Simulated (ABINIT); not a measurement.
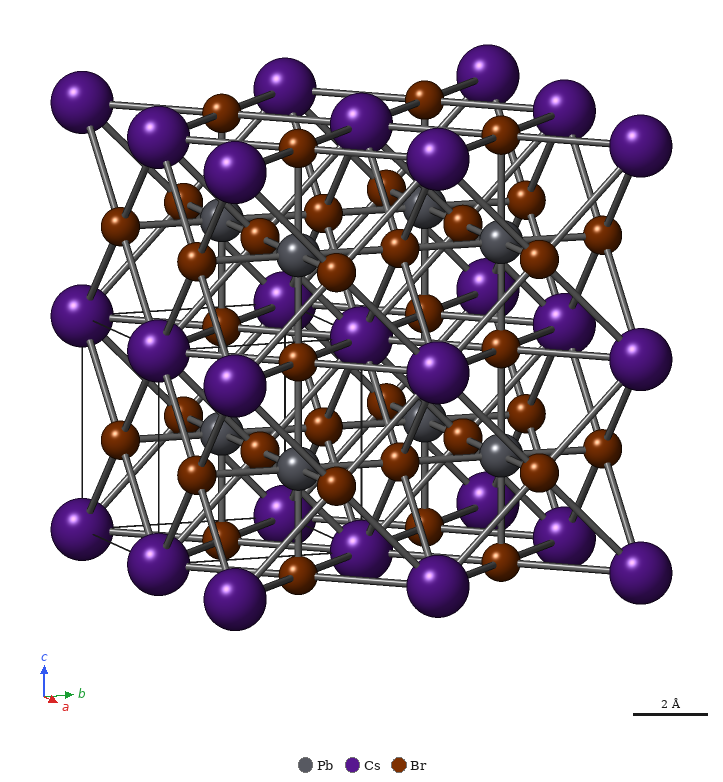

**Figure 1.** The structure as given in the input (ball-and-stick view of the cell of the calculation, repeated 2 × 2 × 2, seen slightly off an axis). An atom can appear more than once, as a periodic image.

# Dielectric calculation of CsPbBr$_{3}$ (part 1 of 3)

The run: dielectric calculation of CsPbBr$_{3}$ (5 atoms in the cell). Method and program: Kohn-Sham DFT of a periodic cell, LDA, HGH LDA semicore, no spin polarisation (ABINIT 10.8.3).

The structure derives from an entry of the Crystallography Open Database.

Log:
```
.Version 10.8.3 of ABINIT
 DATASET    1 : space group Pm -3 m (#221); Bravais cP (primitive cubic)
================================================================================
 Values of the parameters that define the memory need for DATASET  1.
     intxc =       0    ionmov =       0      iscf =       7    lmnmax =       6
     lnmax =       6     mgfft =      54  mpssoang =       4    mqgrid =    3001
     natom =       5  nloc_mem =       1    nspden =       1   nspinor =       1
    nsppol =       1      nsym =      48    n1xccc =       0    ntypat =       3
    occopt =       1   xclevel =       1
       mpw =        9177          nfft =      157464          nkpt =           4
================================================================================
================================================================================

 DATASET    2 : space group Pm -3 m (#221); Bravais cP (primitive cubic)
================================================================================
 Values of the parameters that define the memory need for DATASET  2 (RF).
     intxc =       0      iscf =      -3    lmnmax =       6     lnmax =       6
     mgfft =      54  mpssoang =       4    mqgrid =    3001     natom =       5
  nloc_mem =       1    nspden =       1   nspinor =       1    nsppol =       1
      nsym =      48    n1xccc =       0    ntypat =       3    occopt =       1
   xclevel =       1
      nfft =      157464          nkpt =          32
================================================================================
================================================================================

 DATASET    3 : space group Pm -3 m (#221); Bravais cP (primitive cubic)
================================================================================
 Values of the parameters that define the memory need for DATASET  3 (RF).
     intxc =       0      iscf =       7    lmnmax =       6     lnmax =       6
     mgfft =      54  mpssoang =       4    mqgrid =    3001     natom =       5
  nloc_mem =       1    nspden =       1   nspinor =       1    nsppol =       1
      nsym =      48    n1xccc =       0    ntypat =       3    occopt =       1
   xclevel =       1
      nfft =      157464          nkpt =          32
================================================================================
================================================================================

--------------------------------------------------------------------------------
------------- Echo of variables that govern the present computation ------------
--------------------------------------------------------------------------------
 -outvars: echo values of preprocessed input variables --------
            acell      1.1092692352E+01  1.1092692352E+01  1.1092692352E+01 Bohr
              amu      2.07200000E+02  1.32905430E+02  7.99040000E+01
           diemac      6.00000000E+00
             ecut      2.70000000E+01 Hartree
           getddk1          0
           getddk2          0
           getddk3          2
           getwfk1          0
           getwfk2          1
           getwfk3          1
             iscf1          7
             iscf2         -3
             iscf3          7
              ixc           7
           jdtset        1    2    3
           kptopt1          1
           kptopt2          2
           kptopt3          2
         kptrlatt        4    0    0      0    4    0      0    0    4
          kptrlen      4.43707694E+01
            natom           5
            nband1         17
            nband2         17
            nband3         17
           ndtset           3
            ngfft          54      54      54
             nkpt1          4
             nkpt2         32
             nkpt3         32
             nqpt1          0
             nqpt2          1
             nqpt3          1
            nstep          80
             nsym          48
           ntypat           3
        optdriver1          0
        optdriver2          1
        optdriver3          1
           prtden           0
        prtebands           0
           prteig           0
            prtwf1          1
            prtwf2          1
            prtwf3          0
           rfelfd1          0
           rfelfd2          2
           rfelfd3          3
           shiftk      5.00000000E-01  5.00000000E-01  5.00000000E-01
          spgroup         221
           tolvrs1     1.00000000E-15
           tolvrs2     0.00000000E+00
           tolvrs3     1.00000000E-09
           tolwfr1     0.00000000E+00
           tolwfr2     1.00000000E-18
           tolwfr3     0.00000000E+00
            typat      1  2  3  3  3
           xangst      2.9349999980E+00  2.9349999980E+00  2.9349999980E+00
                       0.0000000000E+00  0.0000000000E+00  0.0000000000E+00
                       2.9349999980E+00  2.9349999980E+00  0.0000000000E+00
                       2.9349999980E+00  0.0000000000E+00  2.9349999980E+00
                       0.0000000000E+00  2.9349999980E+00  2.9349999980E+00
            xcart      5.5463461758E+00  5.5463461758E+00  5.5463461758E+00
                       0.0000000000E+00  0.0000000000E+00  0.0000000000E+00
                       5.5463461758E+00  5.5463461758E+00  0.0000000000E+00
                       5.5463461758E+00  0.0000000000E+00  5.5463461758E+00
                       0.0000000000E+00  5.5463461758E+00  5.5463461758E+00
             xred      5.0000000000E-01  5.0000000000E-01  5.0000000000E-01
                       0.0000000000E+00  0.0000000000E+00  0.0000000000E+00
                       5.0000000000E-01  5.0000000000E-01  0.0000000000E+00
                       5.0000000000E-01  0.0000000000E+00  5.0000000000E-01
                       0.0000000000E+00  5.0000000000E-01  5.0000000000E-01
            znucl       82.00000   55.00000   35.00000

================================================================================

 chkinp: Checking input parameters for consistency, jdtset=   1.

 chkinp: Checking input parameters for consistency, jdtset=   2.

 chkinp: Checking input parameters for consistency, jdtset=   3.

================================================================================
== DATASET  1 ==================================================================

--- !DatasetInfo
iteration_state: {dtset: 1, }
dimensions: {natom: 5, nkpt: 4, mband: 17, nsppol: 1, nspinor: 1, nspden: 1, mpw: 9177, }
cutoff_energies: {ecut:  27.0, pawecutdg:  -1.0, }
electrons: {nelect:   3.40000000E+01, charge:   0.00000000E+00, occopt:   1.00000000E+00, tsmear:   1.00000000E-02, }
meta: {optdriver: 0, ionmov: 0, optcell: 0, iscf: 7, paral_kgb: 0, }
...

 Exchange-correlation functional for the present dataset will be:
  LDA: Perdew-Wang 92 LSD fit to Ceperley-Alder data - ixc=7
  J.P.Perdew and Y.Wang, PRB 45, 13244 (1992)

 Real(R)+Recip(G) space primitive vectors, cartesian coordinates (Bohr,Bohr^-1):
 R(1)= 11.0926924  0.0000000  0.0000000  G(1)=  0.0901494  0.0000000  0.0000000
 R(2)=  0.0000000 11.0926924  0.0000000  G(2)=  0.0000000  0.0901494  0.0000000
 R(3)=  0.0000000  0.0000000 11.0926924  G(3)=  0.0000000  0.0000000  0.0901494
 Unit cell volume ucvol=  1.3649317E+03 bohr^3
 Angles (23,13,12)=  9.00000000E+01  9.00000000E+01  9.00000000E+01 degrees

 getcut: wavevector=  0.0000  0.0000  0.0000  ngfft=  54  54  54
         ecut(hartree)=     27.000   => boxcut(ratio)=   2.08118

--- Pseudopotential description ------------------------------------------------
- pspini: atom type   1  psp file is ./Pb.hgh
  82.00000   4.00000     10605                znucl, zion, pspdat
    3    1    2    0      2001   0.00000      pspcod,pspxc,lmax,lloc,mmax,r2well

 pspatm : COMMENT -
  the projectors are not normalized,
  so that the KB energies are not consistent with
  definition in PRB44, 8503 (1991).
  However, this does not influence the results obtained hereafter.

- pspini: atom type   2  psp file is ./Cs_sc.hgh
  55.00000   9.00000     10605                znucl, zion, pspdat
    3    1    3    0      2001   0.00000      pspcod,pspxc,lmax,lloc,mmax,r2well

 pspatm : COMMENT -
  the projectors are not normalized,
  so that the KB energies are not consistent with
  definition in PRB44, 8503 (1991).
  However, this does not influence the results obtained hereafter.

- pspini: atom type   3  psp file is ./Br.hgh
  35.00000   7.00000     10605                znucl, zion, pspdat
    3    1    2    0      2001   0.00000      pspcod,pspxc,lmax,lloc,mmax,r2well

 pspatm : COMMENT -
  the projectors are not normalized,
  so that the KB energies are not consistent with
  definition in PRB44, 8503 (1991).
  However, this does not influence the results obtained hereafter.

   4.23461100E+03                                ecore*ucvol(ha*bohr**3)
--------------------------------------------------------------------------------

================================================================================

--- !BeginCycle
iteration_state: {dtset: 1, }
solver: {iscf: 7, nstep: 80, nline: 4, wfoptalg: 0, }
tolerances: {tolvrs: 1.00E-15, }
...

     iter   Etot(hartree)      deltaE(h)  residm     vres2
 ETOT  1  -63.979405620796    -6.398E+01 5.867E-01 2.386E+03
 ETOT  2  -64.547108076386    -5.677E-01 1.115E-03 6.477E+01
 ETOT  3  -64.549864886704    -2.757E-03 6.482E-05 2.116E+01
 ETOT  4  -64.550832936513    -9.680E-04 6.025E-05 1.616E+00
 ETOT  5  -64.551140590614    -3.077E-04 8.807E-06 5.516E-02
 ETOT  6  -64.551152783103    -1.219E-05 2.234E-07 2.878E-03
 ETOT  7  -64.551153519744    -7.366E-07 2.224E-08 1.365E-04
 ETOT  8  -64.551153581882    -6.214E-08 2.033E-09 7.129E-06
 ETOT  9  -64.551153586165    -4.284E-09 2.451E-10 2.903E-06
 ETOT 10  -64.551153587284    -1.118E-09 2.791E-11 1.677E-08
 ETOT 11  -64.551153587318    -3.466E-11 4.611E-12 6.635E-08
 ETOT 12  -64.551153587342    -2.397E-11 3.354E-13 4.606E-10
 ETOT 13  -64.551153587341     1.052E-12 5.526E-14 4.486E-10
 ETOT 14  -64.551153587343    -2.018E-12 4.402E-15 1.370E-11
 ETOT 15  -64.551153587342     1.364E-12 6.967E-16 6.620E-13
 ETOT 16  -64.551153587341     1.137E-12 6.093E-17 2.338E-13
 ETOT 17  -64.551153587342    -9.948E-13 7.771E-18 3.158E-14
 ETOT 18  -64.551153587342    -2.416E-13 9.583E-19 3.521E-14
 ETOT 19  -64.551153587342     2.416E-13 1.212E-19 5.777E-15
 ETOT 20  -64.551153587339     2.274E-12 2.204E-20 2.898E-15
 ETOT 21  -64.551153587341    -1.904E-12 2.613E-21 7.818E-16

 At SCF step   21       vres2   =  7.82E-16 < tolvrs=  1.00E-15 =>converged.

 Cartesian components of stress tensor (hartree/bohr^3)
  sigma(1 1)=  6.55589915E-05  sigma(3 2)=  0.00000000E+00
  sigma(2 2)=  6.55589915E-05  sigma(3 1)=  0.00000000E+00
  sigma(3 3)=  6.55589915E-05  sigma(2 1)=  0.00000000E+00

--- !ResultsGS
iteration_state: {dtset: 1, }
comment   : Summary of ground state results
lattice_vectors:
- [ 11.0926924,   0.0000000,   0.0000000, ]
- [  0.0000000,  11.0926924,   0.0000000, ]
- [  0.0000000,   0.0000000,  11.0926924, ]
lattice_lengths: [  11.09269,   11.09269,   11.09269, ]
lattice_angles: [ 90.000,  90.000,  90.000, ] # degrees, (23, 13, 12)
lattice_volume:   1.3649317E+03
convergence: {deltae: -1.904E-12, res2:  7.818E-16, residm:  2.613E-21, diffor: null, }
etotal    :  -6.45511536E+01
entropy   :   0.00000000E+00
fermie    :  -2.58881411E-02
cartesian_stress_tensor: # hartree/bohr^3
- [  6.55589915E-05,   0.00000000E+00,   0.00000000E+00, ]
- [  0.00000000E+00,   6.55589915E-05,   0.00000000E+00, ]
- [  0.00000000E+00,   0.00000000E+00,   6.55589915E-05, ]
pressure_GPa:  -1.9288E+00
xred      :
- [  5.0000E-01,   5.0000E-01,   5.0000E-01, Pb]
- [  0.0000E+00,   0.0000E+00,   0.0000E+00, Cs]
- [  5.0000E-01,   5.0000E-01,   0.0000E+00, Br]
- [  5.0000E-01,   0.0000E+00,   5.0000E-01, Br]
- [  0.0000E+00,   5.0000E-01,   5.0000E-01, Br]
cartesian_forces: # hartree/bohr
- [ -0.00000000E+00,  -0.00000000E+00,  -0.00000000E+00, ]
- [ -0.00000000E+00,  -0.00000000E+00,  -0.00000000E+00, ]
- [ -0.00000000E+00,  -0.00000000E+00,  -0.00000000E+00, ]
- [ -0.00000000E+00,  -0.00000000E+00,  -0.00000000E+00, ]
- [ -0.00000000E+00,  -0.00000000E+00,  -0.00000000E+00, ]
force_length_stats: {min:   0.00000000E+00, max:   0.00000000E+00, mean:   0.00000000E+00, }
...

 Integrated electronic density in atomic spheres:
```

Run time: a run of the ABINIT calculation behind this (5 atoms in its input) took 20 min (wall time) on one thread of Arm Neoverse V1. The host was shared with other jobs, which can slow a run.
